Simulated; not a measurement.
## Geometry relaxation of ScB3

- system: ScB3 (Pm-3m, 4 atoms in the cell)
- method: DFT PBEsol, scalar-relativistic, plane waves, PAW, no spin polarisation

The structure was made by swapping elements on the sites of another compound; it need not be a known phase. It belongs to a series of runs on one base structure; here: Al -> B on all its sites, cell and atoms relaxed.

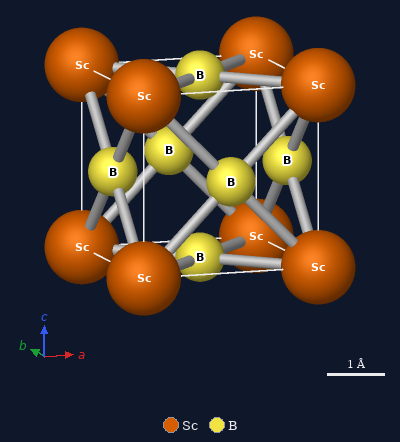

Fig. 1: The input geometry (ball-and-stick view of the cell of the calculation, seen slightly off an axis).

Input
```yaml
crystal:
  lattice:
    - [3.2896316921, 0.0, 0.0]
    - [0.0, 3.2896316921, 0.0]
    - [0.0, 0.0, 3.2896316921]
  atoms:
    - { symbol: Sc, position: [0.0, 0.0, 0.0] }
    - { symbol: B, position: [0.5, 0.0, 0.5] }
    - { symbol: B, position: [0.0, 0.5, 0.5] }
    - { symbol: B, position: [0.5, 0.5, 0.0] }
basis:
  ecutwfc: 420
kpoints:
  mp_grid: { grid: [12, 12, 12] }
hamiltonian:
  xc: pbesol
scf:
  occupations: { method: gaussian, width: 0.1 }
output:
  forces: true
  stress: true
  eigenvalues: true
relax:
  adjacent_minimum: "off"
  f_tol: 0.01
  max_steps: 60
  cell: { stress_tol: 0.1 }
```

Command:
```bash
dft run input.yaml --threads 1 --pin off --max-ram 2560MiB --backend cpu --events-out ev --progress --plain --runs-dir out
```

What the program printed
```
Engine: dft, x86_64-unknown-linux-gnu
Pseudopotentials: kind: paw
Pseudopotential: Sc, paw, valence charge 11, recommended cutoff 420 eV (normal), Sc.paw
Pseudopotential: B, paw, valence charge 3, recommended cutoff 420 eV (normal), B.paw
Functional definition: PBEsol
  exchange = pbesol_x
  correlation = pbesol_c
Crystal: 4 atoms, lattice volume = 35.599 Å³
Basis set: ecut = 420 eV, 739 PW (Γ), exchange–correlation on 48×48×48 points (8 copies of the dense FFT grid, shifted against one another)
Bands: 14, of which v1, the nominal top of the filled ones, is band 10 counted from 1 (9 counted from 0)
Symmetry: 48 space group operations
Space group: Pm-3m (ITA 221), of the structure as read, at distance tolerance 3.3e-5 Å
k-points: 84 of 1728
Non-local potential: Sc, projectors of the file, l = 0: 3, l = 1: 2, l = 2: 3, l = 3: 1
Non-local potential: B, projectors of the file, l = 0: 2, l = 1: 2, l = 2: 1
PAW form: soft (Blöchl's): semilocal exchange-correlation on the pseudo side does not see the compensation charge
PAW frozen core: Sc, regenerated for the run's functional, and the local potential with it (the file was generated under x = pbe(κ = 0.804, μ = 0.2195149727645171), c = pbe(β = 0.06672455060314922))
PAW frozen core: B, regenerated for the run's functional, and the local potential with it (the file was generated under x = pbe(κ = 0.804, μ = 0.2195149727645171), c = pbe(β = 0.06672455060314922))
PAW one-centre angular grid: Sc, 590 points (default); XC on 64 Gauss nodes
PAW one-centre angular grid: B, 110 points (default); XC on 64 Gauss nodes
Initial density: superposition of atomic densities (neutral atoms: chi_scale 0, normalization atom), corrected by the library's trained network
Initial wavefunctions: pseudopotential atomic-orbital guess
Functional: x = pbesol(κ = 0.804, μ = 0.12345679012345678), c = pbesol(β = 0.046)
SCF iter   1: F=—  HF=-2567.580170 eV  |F-HF|=—  |Δ(HF+E_count)|=         —  Δρ=4.90e-3  dr2=1.39e-2  ethr=1.77e-3  ⟨swp⟩=4.4  Hψ=5369  notcnv=0
preconditioner: auto → none  [metal: Δε(μ)=0.085 eV  Ē_g=15.165 eV  σ=0.100 eV  W_gap=0.44  n_scr=6 (ndim 8)  ℏωp=26.4 eV  f_vac=0.000  D(μ)=0.60/eV (n_scr^D=0)  sad-step TF]
SCF iter   2: F=—  HF=-2567.577563 eV  |F-HF|=—  |Δ(HF+E_count)|=   2.61e-3  Δρ=2.91e-3  dr2=4.79e-3  ethr=6.97e-5  ⟨swp⟩=1.0  Hψ=1848  notcnv=0
SCF iter   3: F=—  HF=-2567.575958 eV  |F-HF|=—  |Δ(HF+E_count)|=   1.60e-3  Δρ=4.30e-4  dr2=9.32e-5  ethr=2.39e-5  ⟨swp⟩=2.0  Hψ=1694  notcnv=0
SCF iter   4: F=—  HF=-2567.575943 eV  |F-HF|=—  |Δ(HF+E_count)|=   1.50e-5  Δρ=2.14e-4  dr2=2.23e-5  ethr=4.66e-7  ⟨swp⟩=2.0  Hψ=1958  notcnv=0
SCF iter   5: F=—  HF=-2567.575939 eV  |F-HF|=—  |Δ(HF+E_count)|=   3.41e-6  Δρ=7.68e-5  dr2=2.99e-6  ethr=1.11e-7  ⟨swp⟩=2.3  Hψ=1499  notcnv=0
SCF iter   6: F=—  HF=-2567.575939 eV  |F-HF|=—  |Δ(HF+E_count)|=   4.89e-7  Δρ=1.58e-5  dr2=1.31e-7  ethr=1.49e-8  ⟨swp⟩=2.4  Hψ=1623  notcnv=0
SCF iter   7: F=-2567.575939 eV  HF=-2567.575939 eV  |F-HF|=6.25e-10  |Δ(HF+E_count)|=   2.26e-8  Δρ=1.33e-6  dr2=9.12e-10  ethr=5.00e-10  ⟨swp⟩=4.5  Hψ=4038  notcnv=0
SCF 1 converged in 7 iterations: F = -2567.575939 eV  dr2 = 9.12e-10
  greatest PAW one-centre occupation: 0.998 electrons in one spin orbital (limit 2), on the Sc atom at site 0 (counted from 0), in its partial waves of l = 0
relax step   1: F+E_penalty+E_count = -2567.57593896 eV  Δ(F+E_penalty+E_count) = +0.000e0 eV  max|allowed force component| = 2.030e-30 eV/Å  Δτ_max = 0.0000 Å  P = +0.033 GPa  Ω = 35.599 Å³  (7 SCF iters, dr2 threshold 1.00e-7 eV, accepted)
Initial density: handed on by an earlier stage of this run
Initial wavefunctions: pseudopotential atomic-orbital guess (no wavefunctions were taken with the density)
iter 1 solved again at ethr=5.23e-9 eV; its pass at ethr=3.10e-3 eV (dr2=1.05e-6 eV) is discarded
SCF iter   1: F=—  HF=-2567.575937 eV  |F-HF|=—  |Δ(HF+E_count)|=         —  Δρ=1.35e-6  dr2=9.22e-10  ethr=5.23e-9  ⟨swp⟩=3.1  Hψ=8969  notcnv=0
preconditioner: auto → none  [insulator: Δε(μ)=0.101 eV  Ē_g=15.153 eV  σ=0.100 eV  W_gap=0.53  n_scr=6 (ndim 8)  ℏωp=26.4 eV  f_vac=0.000  D(μ)=0.64/eV (n_scr^D=0)  ε∞_Penn≈4.0]
SCF iter   2: F=—  HF=-2567.575939 eV  |F-HF|=—  |Δ(HF+E_count)|=   1.66e-6  Δρ=5.97e-7  dr2=1.76e-10  ethr=4.61e-12  ⟨swp⟩=2.0  Hψ=2024  notcnv=0
SCF iter   3: F=-2567.575939 eV  HF=-2567.575939 eV  |F-HF|=1.05e-11  |Δ(HF+E_count)|=  4.27e-11  Δρ=2.67e-7  dr2=8.76e-12  ethr=1.00e-12  ⟨swp⟩=4.2  Hψ=3715  notcnv=0
SCF 2 converged in 3 iterations: F = -2567.575939 eV  dr2 = 8.76e-12
relax step   2: F+E_penalty+E_count = -2567.57593896 eV  Δ(F+E_penalty+E_count) = -3.938e-10 eV  max|allowed force component| = 3.550e-30 eV/Å  Δτ_max = 0.0000 Å  P = +0.033 GPa  Ω = 35.599 Å³  stress off target by 3.27e-2 GPa  SCF on the basis re-selected at this cell (its energy is not comparable with the rows above)  (3 SCF iters)
```

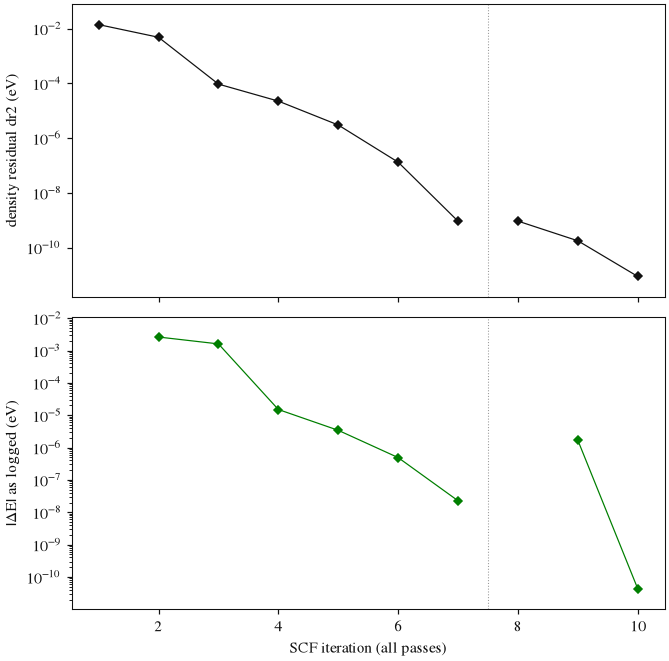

Fig. 2: Convergence of the self-consistent field: density residual dr2 and size of the energy change against the SCF iteration. The dotted lines part the SCF passes of the relaxation: geometry steps, rejected trials and re-solves on a re-selected basis. The passes take 7 and 3 iterations.

```
basis re-selected at this cell: Δ(F+E_penalty+E_count) = -3.938e-10 eV, ΔP = +0.000 GPa vs the last step (what re-selecting the basis moved, of the pressure what is left beyond the Pulay correction that the steps carried, after the strain that the cell walked since its last selection, with what the two solves' SCF thresholds leave and, on support functions, any second-order correction that the steps lacked; it is no measure of the basis error at this ecutwfc). This SCF's stress stands 3.27e-2 GPa from its target on what of the cell is left free (relax.cell.stress_tol is 1.00e-1 GPa) and its largest allowed force component is 3.55e-30 eV/Å (relax.f_tol is 1.00e-2 eV/Å): within both
SCF converged after 3 iterations
Free energy (F): -2567.575939 eV
Harris-Foulkes:  -2567.575939 eV  (|F-HF|=1.05e-11)
Internal energy: -2567.572761 eV  (E = F + TS)
E sigma→0 (E₀):  -2567.574350 eV
Entropy (-TS):   -0.003178 eV (-0.794 meV/atom)
Fermi energy:    12.766869 eV
--- Per-component energies (eV) ---
  E_band       = -54.342309
  E_kinetic    = 404.157417
  E_local      = -775.942899  (includes V_loc(G=0)·N_el)
  E_nonlocal   = 120.104317
  E_hartree    = 283.417314
  E_xc         = -200.132803
  E_vxc        = -244.245222  (∫ρ·V_xc dr)
  E_paw        = -1159.012603  (= ΣΔE_a)
  E_vpaw       = -125.250629  (= ΣTr[D̂ρ^β])
  E_aug_tail   = 0.000005  (compensation charges beyond the density's cutoff)
  E_ewald      = -1240.336666
  E_core_change = 0.173158  (= ΣΔE_core)
  E_smearing   = -0.003178  (= −TS)
  E_closure    = -0.000000  (closes the sum)
  Σ components = -2567.575939   (vs F -2567.575939, Δ=0.00e0)
--- Forces (eV/Å), atoms counted from 1 ---
  atom   1  Sc     0.00000000     0.00000000     0.00000000
  atom   2  B     -0.00000000    -0.00000000    -0.00000000
  atom   3  B      0.00000000    -0.00000000     0.00000000
  atom   4  B     -0.00000000    -0.00000000     0.00000000
  max |Σ_I F_I| component: 2.40e-30 eV/Å
--- Stress (GPa, compression-positive) ---
        0.032746      -0.000000       0.000000
       -0.000000       0.032746       0.000000
        0.000000       0.000000       0.032746
  P = ⅓ Tr σ = 0.0327 GPa (0.327 kbar)
--- Band table (eV; the first three rows and the last of 84) ---
  k-point 0: bands = ["-34.2016", "-13.0872", "-13.0872", "-13.0872", "-0.0441", "9.4598", "9.4598", "10.0183", "10.0183", "10.0183", "16.5047", "16.5047", "16.5047", "16.9048"]
  k-point 1: bands = ["-34.1997", "-13.1135", "-13.0839", "-13.0839", "0.0544", "8.6124", "9.5075", "10.0087", "10.0087", "10.8102", "15.7354", "15.7354", "16.5265", "16.5722"]
  k-point 2: bands = ["-34.1945", "-13.1845", "-13.0749", "-13.0749", "0.3436", "7.4883", "9.6467", "9.9742", "9.9742", "11.8153", "15.0243", "15.0243", "15.8415", "16.5870"]
  k-point 83: bands = ["-34.1168", "-13.3440", "-13.3440", "-13.3440", "6.2302", "6.4585", "6.4585", "6.4585", "9.4007", "9.4007", "9.4007", "18.2245", "18.2245", "20.6729"]
--- Relaxed structure (1 steps of the walk, 1 accepted, 1 SCFs on fresh bases) ---
  F+E_penalty+E_count = -2567.57593896 eV   max|allowed force component| = 3.550e-30 eV/Å   (the final SCF, on the basis selected at the relaxed cell)
  cell:  # Å, volume = 35.5993 Å³
    - [3.2896316921, 0.0, 0.0]
    - [0.0, 3.2896316921, 0.0]
    - [0.0, 0.0, 3.2896316921]
  atoms:
    - { symbol: Sc, position: [0.0, 0.0, 0.0] }
    - { symbol: B, position: [0.5, 0.0, 0.5] }
    - { symbol: B, position: [0.0, 0.5, 0.5] }
    - { symbol: B, position: [0.5, 0.5, 0.0] }
```

Trajectory as extended XYZ (Å, eV, eV/Å), 2 frames, from step=1 to step=2
```
4
Lattice="3.2896 0.0000 0.0000 0.0000 3.2896 0.0000 0.0000 0.0000 3.2896" Properties=species:S:1:pos:R:3:forces:R:3 step=1 energy=-2567.57594 pressure_GPa=0.03
Sc    0.0000    0.0000    0.0000    0.0000   0.0000   0.0000
B     1.6448    0.0000    1.6448    0.0000   0.0000   0.0000
B     0.0000    1.6448    1.6448    0.0000   0.0000   0.0000
B     1.6448    1.6448    0.0000    0.0000   0.0000   0.0000
4
Lattice="3.2896 0.0000 0.0000 0.0000 3.2896 0.0000 0.0000 0.0000 3.2896" Properties=species:S:1:pos:R:3:forces:R:3 step=2 energy=-2567.57594 pressure_GPa=0.03
Sc    0.0000    0.0000    0.0000    0.0000   0.0000   0.0000
B     1.6448    0.0000    1.6448    0.0000   0.0000   0.0000
B     0.0000    1.6448    1.6448    0.0000   0.0000   0.0000
B     1.6448    1.6448    0.0000    0.0000   0.0000   0.0000
```

Results in brief

| quantity | value |
| --- | --- |
| outcome | converged |
| space group (tolerance 0.01 Å) | Pm-3m (221) |
| electrons treated | 20 |
| free energy | −2567.5759 eV |
| Fermi energy | 12.767 eV |
| gap on the k-point mesh | none (metallic) |
| pressure | 0.03 GPa |
| final volume | 35.60 Å³ |
| largest force (length of the vector) at the end | under 0.001 eV/Å |
| final cell | a = 3.290 Å, b = 3.290 Å, c = 3.290 Å, α = 90.00°, β = 90.00°, γ = 90.00° |
| hardware | 1 thread of AMD EPYC (Zen 5), 32 GiB of memory available, shared host |
| wall time | 1.8 s |
| peak memory | 0.41 GiB |
